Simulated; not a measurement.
# Simulated emission lines of ZrS₃ bilayer

ZrS₃ bilayer, a = 5.178 Å and b = 3.652 Å in the plane. Calculated with the PBEsol functional (a plane-wave cutoff of 420 eV and 6 × 8 × 1 k-points). Each emission line was made from the density of states around the emitting atom, broadened by 0.8 eV (Gaussian, full width) and by the core hole's lifetime, without transition matrix elements; energies count from the valence-band top, not from the core level.

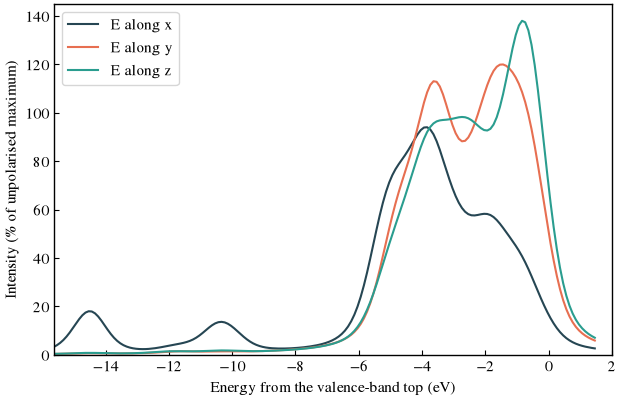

Peaks of over 60 % of a curve's maximum lie at −3.8 and −2.0 eV with E along x; −3.6 and −1.4 eV with E along y; −2.7 and −0.8 eV with E along z. The S K-beta line shows p states of S, and light polarised along an axis picks the p orbitals that point along it. The difference between the curves is the anisotropy of these orbitals in the crystal.

Measured cost: 41 s on 4 threads of Arm Neoverse V2, shared host (SCF, states at listed k-points and DOS, PBEsol, ZrS3, 16 atoms, k-mesh 6×8×1, cutoff 420 eV).
